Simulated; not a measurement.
# Geometry relaxation of Sc3NiSi3

The run: geometry relaxation of Sc3NiSi3 (Imm2, 7 atoms in the cell). Method and program: DFT PBE, scalar-relativistic, plane waves, PAW, no spin polarisation.

The structure derives from a Materials Project entry. It belongs to a series of runs on one base structure; here: La -> Sc on all its sites, cell and atoms relaxed. Figures and captions count atoms from 1; the log counts them from 0 in places.

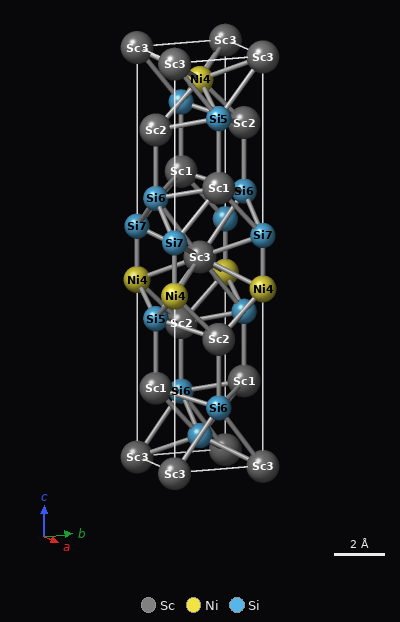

Figure 1. The input geometry (ball-and-stick view of the cell 2 times as large as that of the calculation, set on its symmetry axes, seen slightly off an axis; atoms are numbered from 1 in the order of the input). An atom can appear more than once, as a periodic image.

## The input
```yaml
crystal:
  lattice:
    - [-1.8949990324, 1.9276396863, 8.3610115764]
    - [1.8949990324, -1.9276396863, 8.3610115764]
    - [1.8949990324, 1.9276396863, -8.3610115764]
  atoms:
    - { symbol: Sc, position: [0.8136939838, 0.3136939838, 0.5] }
    - { symbol: Sc, position: [0.182972369, 0.682972369, 0.5] }
    - { symbol: Sc, position: [0.0021902061, 0.0021902061, 0.0] }
    - { symbol: Ni, position: [0.5686631624, 0.5686631624, 0.0] }
    - { symbol: Si, position: [0.6439150657, 0.1439150657, 0.5] }
    - { symbol: Si, position: [0.3502264481, 0.8502264481, 0.5] }
    - { symbol: Si, position: [0.4383377649, 0.4383377649, 0.0] }
basis:
  ecutwfc: 420
kpoints:
  mp_grid: { grid: [12, 12, 12] }
hamiltonian:
  xc: pbe
scf:
  occupations: { method: gaussian, width: 0.05 }
output:
  forces: true
  stress: true
  eigenvalues: true
relax:
  adjacent_minimum: "off"
  f_tol: 0.01
  max_steps: 50
  cell: { stress_tol: 0.1 }
```

Hardware: 8 threads of Arm Neoverse V2, 24 GiB of memory available, shared host.

Command:
```bash
dft run input.yaml --threads 8 --pin off --max-ram 14336MiB --backend cpu --events-out ev --progress --plain --runs-dir out
```

## The program's output
```
basis.fft_grid_basis auto: the FFT boxes are laid along the combinations [[1, 0, 1], [0, 1, 1], [0, 0, 1]] of the cell's own vectors, 3.855, 3.790 and 8.787 Å long. The dense box has 27×27×60 points. Along the cell's own vectors, as sized, it would have 60×60×60, 4.94 times as many. Of the 4 symmetry operations that the crystal satisfies within crystal.symmetry.tolerance (time reversal apart; of a slab, those that keep its plane) the dense box along the cell's own vectors carries 4, and the one as laid loses 3 of those. basis.fft_grid_basis: typed keeps the cell's own vectors: state it where this run's energies or levels are differenced outside the engine with another run's, or held beside a run that keeps those vectors.
Engine: dft, aarch64-unknown-linux-gnu
Pseudopotentials: kind: paw
Pseudopotential: Sc, paw, valence charge 11, recommended cutoff 420 eV (normal), Sc.paw
Pseudopotential: Ni, paw, valence charge 18, recommended cutoff 420 eV (normal), Ni.paw
Pseudopotential: Si, paw, valence charge 4, recommended cutoff 420 eV (normal), Si.paw
Functional definition: PBE
  parameter kappa = 0.804
  parameter beta = 0.06672455060314922
  exchange = pbe_x(kappa = kappa, mu = beta*pi^2/3)
  correlation = pbe_c(beta = beta)
Crystal: 7 atoms, lattice volume = 122.167 Å³
Basis set: ecut = 420 eV, 2411 PW (Γ), FFT grids on a1+a3, a2+a3, a3, exchange–correlation on 54×54×120 points (8 copies of the dense FFT grid, shifted against one another)
Bands: 39, of which v1, the nominal top of the filled ones, is band 32 counted from 1 (31 counted from 0)
Symmetry: 4 space group operations
Space group: Imm2 (ITA 44), of the structure as read, at distance tolerance 5.0e-5 Å
k-points: 280 of 1728 (time reversal used)
Non-local potential: Sc, projectors of the file, l = 0: 3, l = 1: 2, l = 2: 3, l = 3: 1
Non-local potential: Ni, projectors of the file, l = 0: 3, l = 1: 2, l = 2: 3, l = 3: 1
Non-local potential: Si, projectors of the file, l = 0: 2, l = 1: 2, l = 2: 2
PAW form: soft (Blöchl's): semilocal exchange-correlation on the pseudo side does not see the compensation charge
PAW one-centre angular grid: Sc, 590 points (default); XC on 64 Gauss nodes
PAW one-centre angular grid: Ni, 590 points (default); XC on 64 Gauss nodes
PAW one-centre angular grid: Si, 110 points (default); XC on 64 Gauss nodes
Initial density: superposition of atomic densities (neutral atoms: chi_scale 0, normalization atom), corrected by the library's trained network
Initial wavefunctions: pseudopotential atomic-orbital guess
Functional: x = pbe(κ = 0.804, μ = 0.2195149727645171), c = pbe(β = 0.06672455060314922)
SCF iter   1: F=—  HF=-14159.886976 eV  |F-HF|=—  |Δ(HF+E_count)|=         —  Δρ=8.80e-3  dr2=2.74e-1  ethr=1.77e-3  ⟨swp⟩=6.1  Hψ=44657  notcnv=0  defer=6
preconditioner: auto → Kerker (q_TF=auto, 2.443 Å⁻¹)  [metal: Δε(μ)=0.005 eV  Ē_g=5.055 eV  σ=0.050 eV  W_gap=0.06  n_scr=26 (ndim 8)  ℏωp=18.7 eV  f_vac=0.000  D(μ)=5.10/eV (n_scr^D=42)]
SCF iter   2: F=—  HF=-14159.877403 eV  |F-HF|=—  |Δ(HF+E_count)|=   9.57e-3  Δρ=2.79e-3  dr2=6.80e-2  ethr=4.35e-4  ⟨swp⟩=1.8  Hψ=13595  notcnv=0  defer=139
SCF iter   3: F=—  HF=-14159.872915 eV  |F-HF|=—  |Δ(HF+E_count)|=   4.49e-3  Δρ=2.33e-3  dr2=1.03e-2  ethr=1.08e-4  ⟨swp⟩=2.0  Hψ=11464  notcnv=0  defer=395
SCF iter   4: F=—  HF=-14159.872232 eV  |F-HF|=—  |Δ(HF+E_count)|=   6.82e-4  Δρ=4.20e-4  dr2=8.49e-4  ethr=1.64e-5  ⟨swp⟩=1.8  Hψ=10964  notcnv=0  defer=395
SCF iter   5: F=—  HF=-14159.872158 eV  |F-HF|=—  |Δ(HF+E_count)|=   7.41e-5  Δρ=1.21e-4  dr2=7.02e-5  ethr=1.35e-6  ⟨swp⟩=2.0  Hψ=12439  notcnv=0  defer=395
SCF iter   6: F=—  HF=-14159.872119 eV  |F-HF|=—  |Δ(HF+E_count)|=   3.93e-5  Δρ=4.00e-5  dr2=3.18e-6  ethr=1.11e-7  ⟨swp⟩=1.7  Hψ=11300  notcnv=0  defer=582
SCF iter   7: F=—  HF=-14159.872118 eV  |F-HF|=—  |Δ(HF+E_count)|=   3.15e-7  Δρ=1.63e-5  dr2=3.51e-7  ethr=5.05e-9  ⟨swp⟩=2.0  Hψ=16109  notcnv=0  defer=588
SCF iter   8: F=-14159.872118 eV  HF=-14159.872118 eV  |F-HF|=2.26e-8  |Δ(HF+E_count)|=   5.22e-8  Δρ=3.58e-6  dr2=2.66e-8  ethr=1.59e-10  ⟨swp⟩=9.9  Hψ=47492  notcnv=0
SCF 1 converged in 8 iterations: F = -14159.872118 eV  dr2 = 2.66e-8
  greatest PAW one-centre occupation: 1.000 electrons in one spin orbital (limit 2), on the Ni atom at site 3 (counted from 0), in its partial waves of l = 1
relax step   1: F+E_penalty+E_count = -14159.87211842 eV  Δ(F+E_penalty+E_count) = +0.000e0 eV  max|allowed force component| = 5.476e-3 eV/Å  Δτ_max = 0.0000 Å  P = +0.005 GPa  Ω = 122.167 Å³  (8 SCF iters, dr2 threshold 1.00e-7 eV, accepted)
Initial density: handed on by an earlier stage of this run
Initial wavefunctions: pseudopotential atomic-orbital guess (no wavefunctions were taken with the density)
iter 1 solved again at ethr=2.35e-6 eV; its pass at ethr=3.10e-3 eV (dr2=1.48e-3 eV) is discarded
SCF iter   1: F=—  HF=-14159.872154 eV  |F-HF|=—  |Δ(HF+E_count)|=         —  Δρ=4.07e-6  dr2=3.40e-8  ethr=2.35e-6  ⟨swp⟩=2.8  Hψ=67751  notcnv=0
eigensolver tolerance schedule: the retry pair's looser diagonalisation over-reported the residual by 43538.58 of it (diagonalisation noise at an unbounded share of the residual, at the tolerance the schedule requests for it); recorded, not acted on — ethr = c·dr2/N_el stays at c = 1.0e-1
preconditioner: auto → Kerker (q_TF=auto, 2.443 Å⁻¹)  [metal: Δε(μ)=0.001 eV  Ē_g=5.020 eV  σ=0.050 eV  W_gap=0.01  n_scr=26 (ndim 8)  ℏωp=18.7 eV  f_vac=0.000  D(μ)=6.19/eV (n_scr^D=52)]
SCF iter   2: F=—  HF=-14159.872118 eV  |F-HF|=—  |Δ(HF+E_count)|=   3.53e-5  Δρ=2.02e-6  dr2=9.90e-9  ethr=5.40e-11  ⟨swp⟩=3.1  Hψ=27069  notcnv=0
SCF iter   3: F=—  HF=-14159.872118 eV  |F-HF|=—  |Δ(HF+E_count)|=  6.46e-10  Δρ=9.37e-7  dr2=2.13e-9  ethr=1.57e-11  ⟨swp⟩=2.0  Hψ=11901  notcnv=0
SCF iter   4: F=—  HF=-14159.872118 eV  |F-HF|=—  |Δ(HF+E_count)|=  2.02e-10  Δρ=6.69e-7  dr2=5.78e-10  ethr=3.38e-12  ⟨swp⟩=2.1  Hψ=13518  notcnv=0
iter 5 did not close the SCF: its close was put off for the readings that it lacked (scf_convergence_deferred on its scf_iter line)
SCF iter   5: F=-14159.872118 eV  HF=-14159.872118 eV  |F-HF|=8.37e-11  |Δ(HF+E_count)|=  3.64e-11  Δρ=2.16e-7  dr2=1.07e-10  ethr=1.00e-12  ⟨swp⟩=2.0  Hψ=13141  notcnv=0
SCF iter   6: F=-14159.872118 eV  HF=-14159.872118 eV  |F-HF|=2.91e-11  |Δ(HF+E_count)|=  1.82e-11  Δρ=1.12e-7  dr2=1.95e-11  ethr=1.00e-12  ⟨swp⟩=3.4  Hψ=41216  notcnv=0
SCF 2 converged in 6 iterations: F = -14159.872118 eV  dr2 = 1.95e-11
relax step   2: F+E_penalty+E_count = -14159.87211844 eV  Δ(F+E_penalty+E_count) = -1.907e-8 eV  max|allowed force component| = 5.549e-3 eV/Å  Δτ_max = 0.0000 Å  P = +0.005 GPa  Ω = 122.167 Å³  stress off target by 6.95e-2 GPa  SCF on the basis re-selected at this cell (its energy is not comparable with the rows above)  (6 SCF iters)
```

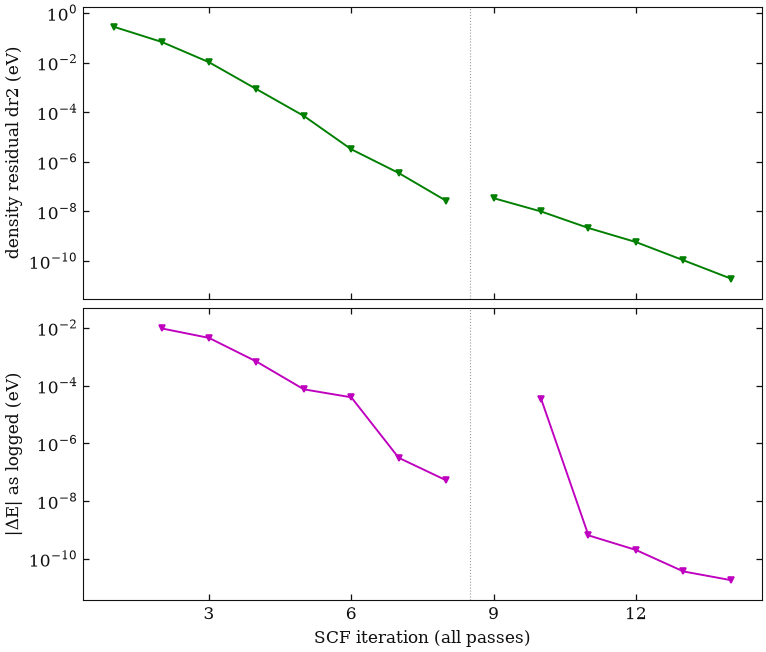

Figure 2. Convergence of the self-consistent field: density residual dr2 and size of the energy change against the SCF iteration. The dotted lines part the SCF passes of the relaxation: geometry steps, rejected trials and re-solves on a re-selected basis. The passes take 8 and 6 iterations.

```
basis re-selected at this cell: Δ(F+E_penalty+E_count) = -1.907e-8 eV, ΔP = +0.000 GPa vs the last step (what re-selecting the basis moved, of the pressure what is left beyond the Pulay correction that the steps carried, after the strain that the cell walked since its last selection, with what the two solves' SCF thresholds leave and, on support functions, any second-order correction that the steps lacked; it is no measure of the basis error at this ecutwfc). This SCF's stress stands 6.95e-2 GPa from its target on what of the cell is left free (relax.cell.stress_tol is 1.00e-1 GPa) and its largest allowed force component is 5.55e-3 eV/Å (relax.f_tol is 1.00e-2 eV/Å): within both
SCF converged after 6 iterations
Free energy (F): -14159.872118 eV
Harris-Foulkes:  -14159.872118 eV  (|F-HF|=2.91e-11)
Internal energy: -14159.864381 eV  (E = F + TS)
E sigma→0 (E₀):  -14159.868250 eV
Entropy (-TS):   -0.007738 eV (-1.105 meV/atom)
Fermi energy:    10.766510 eV
--- Per-component energies (eV) ---
  E_band       = -813.476532
  E_kinetic    = 1194.756742
  E_local      = -8297.619643  (includes V_loc(G=0)·N_el)
  E_nonlocal   = 956.879288
  E_hartree    = 3428.078297
  E_xc         = -568.957980
  E_vxc        = -644.586961  (∫ρ·V_xc dr)
  E_paw        = -6033.232334  (= ΣΔE_a)
  E_vpaw       = -879.062837  (= ΣTr[D̂ρ^β])
  E_aug_tail   = 0.000552  (compensation charges beyond the density's cutoff)
  E_ewald      = -4839.769302
  E_smearing   = -0.007738  (= −TS)
  E_closure    = 0.000000  (closes the sum)
  Σ components = -14159.872118   (vs F -14159.872118, Δ=0.00e0)
--- Forces (eV/Å), atoms counted from 1 ---
  atom   1  Sc     0.00000000     0.00000000     0.00375651
  atom   2  Sc     0.00000000     0.00000000    -0.00147912
  atom   3  Sc     0.00000000     0.00000000    -0.00076668
  atom   4  Ni     0.00000000     0.00000000     0.00275195
  atom   5  Si     0.00000000     0.00000000    -0.00554900
  atom   6  Si     0.00000000     0.00000000     0.00261888
  atom   7  Si     0.00000000     0.00000000    -0.00133357
  max |Σ_I F_I| component: 1.03e-6 eV/Å
--- Stress (GPa, compression-positive) ---
        0.057208       0.000000       0.000000
        0.000000       0.028088       0.000000
        0.000000       0.000000      -0.069529
  P = ⅓ Tr σ = 0.0053 GPa (0.053 kbar)
--- Band table (eV; the first three rows and the last of 280) ---
  k-point 0: bands = ["-92.4752", "-52.9888", "-52.8917", "-52.7426", "-38.8647", "-38.4381", "-38.3594", "-17.5175", "-17.4801", "-17.4192", "-17.1146", "-17.0916", "-17.0850", "-17.0182", "-16.9698", "-16.9692", "-0.1443", "2.0892", "3.8933", "7.1064", "7.7285", "7.8299", "8.3090", "8.3454", "8.5975", "8.8623", "9.1794", "9.6679", "9.9726", "10.7898", "10.8719", "11.1723", "11.2606", "12.1717", "12.2732", "12.4082", "12.9257", "12.9530", "13.2705"]
  k-point 1: bands = ["-92.4752", "-52.9888", "-52.8917", "-52.7426", "-38.8644", "-38.4375", "-38.3592", "-17.5167", "-17.4830", "-17.4226", "-17.1139", "-17.0959", "-17.0892", "-17.0163", "-16.9728", "-16.9721", "-0.0288", "2.1950", "4.0000", "7.0571", "7.5449", "7.8282", "8.2071", "8.2444", "8.3619", "8.8246", "8.9331", "9.7641", "10.2053", "10.5491", "10.7839", "11.1737", "11.4995", "11.6998", "12.2735", "12.4737", "12.8717", "12.9240", "13.2200"]
  k-point 2: bands = ["-92.4752", "-52.9888", "-52.8918", "-52.7427", "-38.8634", "-38.4361", "-38.3585", "-17.5143", "-17.4906", "-17.4316", "-17.1143", "-17.1044", "-17.0983", "-17.0154", "-16.9801", "-16.9788", "0.3024", "2.4916", "4.2518", "6.6369", "7.3162", "7.7107", "7.8732", "8.1127", "8.2902", "8.6401", "8.8047", "9.5590", "10.0193", "10.2378", "10.6947", "10.9791", "11.3381", "11.5282", "12.3907", "12.7535", "13.0139", "13.0969", "13.2347"]
  k-point 279: bands = ["-92.4752", "-52.9888", "-52.8917", "-52.7426", "-38.8647", "-38.4381", "-38.3594", "-17.5180", "-17.4801", "-17.4192", "-17.1111", "-17.0915", "-17.0848", "-17.0213", "-16.9698", "-16.9694", "-0.0855", "1.8115", "4.3837", "6.6455", "7.8074", "7.8379", "8.1971", "8.3071", "8.6407", "8.8629", "9.2605", "9.6302", "10.3476", "10.7248", "10.7884", "11.1917", "11.3657", "12.1149", "12.3682", "12.3779", "12.6124", "13.0223", "13.0470"]
--- Relaxed structure (1 steps of the walk, 1 accepted, 1 SCFs on fresh bases) ---
  F+E_penalty+E_count = -14159.87211844 eV   max|allowed force component| = 5.549e-3 eV/Å   (the final SCF, on the basis selected at the relaxed cell)
  cell:  # Å, volume = 122.1669 Å³
    - [-1.8949990324, 1.9276396863, 8.3610115764]
    - [1.8949990324, -1.9276396863, 8.3610115764]
    - [1.8949990324, 1.9276396863, -8.3610115764]
  atoms:
    - { symbol: Sc, position: [0.8136939838, 0.31369398379999996, 0.49999999999999994] }
    - { symbol: Sc, position: [0.18297236899999997, 0.682972369, 0.5] }
    - { symbol: Sc, position: [0.0021902061, 0.0021902061, 0.0] }
    - { symbol: Ni, position: [0.5686631624, 0.5686631624, 0.0] }
    - { symbol: Si, position: [0.6439150656999999, 0.14391506569999996, 0.5] }
    - { symbol: Si, position: [0.3502264480999999, 0.8502264480999999, 0.49999999999999994] }
    - { symbol: Si, position: [0.4383377648999999, 0.4383377648999999, 0.0] }
```

## Trajectory as extended XYZ (Å, eV, eV/Å), 2 frames, from step=1 to step=2
```
7
Lattice="-1.8950 1.9276 8.3610 1.8950 -1.9276 8.3610 1.8950 1.9276 -8.3610" Properties=species:S:1:pos:R:3:forces:R:3 step=1 energy=-14159.87212 pressure_GPa=0.01
Sc    0.0000    1.9276    5.2456    0.0000   0.0000   0.0037
Sc    1.8950    0.0000    3.0597    0.0000   0.0000  -0.0014
Sc    0.0000    0.0000    0.0366    0.0000   0.0000  -0.0007
Ni    0.0000    0.0000    9.5092    0.0000   0.0000   0.0027
Si    0.0000    1.9276    2.4066    0.0000   0.0000  -0.0055
Si    1.8950    0.0000    5.8565    0.0000   0.0000   0.0026
Si    0.0000    0.0000    7.3299    0.0000   0.0000  -0.0014
7
Lattice="-1.8950 1.9276 8.3610 1.8950 -1.9276 8.3610 1.8950 1.9276 -8.3610" Properties=species:S:1:pos:R:3:forces:R:3 step=2 energy=-14159.87212 pressure_GPa=0.01
Sc    0.0000    1.9276    5.2456    0.0000   0.0000   0.0038
Sc    1.8950    0.0000    3.0597    0.0000   0.0000  -0.0015
Sc    0.0000    0.0000    0.0366    0.0000   0.0000  -0.0008
Ni    0.0000    0.0000    9.5092    0.0000   0.0000   0.0028
Si    0.0000    1.9276    2.4066    0.0000   0.0000  -0.0055
Si    1.8950    0.0000    5.8565    0.0000   0.0000   0.0026
Si    0.0000    0.0000    7.3299    0.0000   0.0000  -0.0013
```

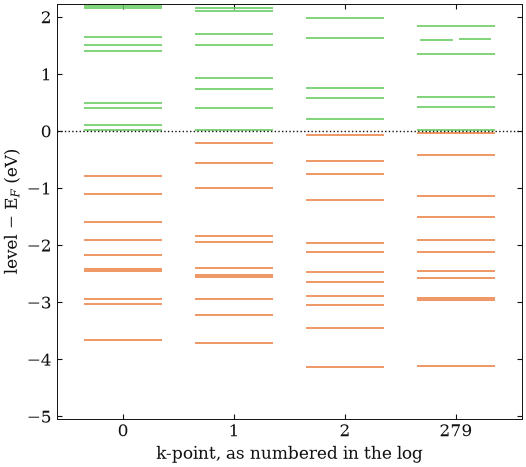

Figure 3. Kohn–Sham levels near the Fermi level (dotted) at the few k-points that the log prints; levels within 0.02 eV of each other stand side by side. The system is metallic on the full mesh.

## Summary

```csv
quantity,value
outcome,converged
space group (tolerance 0.01 Å),Imm2 (44)
electrons treated,63
free energy,−14159.8721 eV
Fermi energy,10.767 eV
gap on the k-point mesh,none (metallic)
pressure,0.01 GPa
final volume,122.17 Å³
largest force (length of the vector) at the end,0.006 eV/Å
final cell,"a = 8.787 Å, b = 8.787 Å, c = 8.787 Å, α = 155.09°, β = 154.66°, γ = 35.83°"
wall time,43 s (CPU time 5.6 min)
peak memory,1.3 GiB
```

## Remarks

The run has no spin polarisation, so a magnetic state may lie lower.
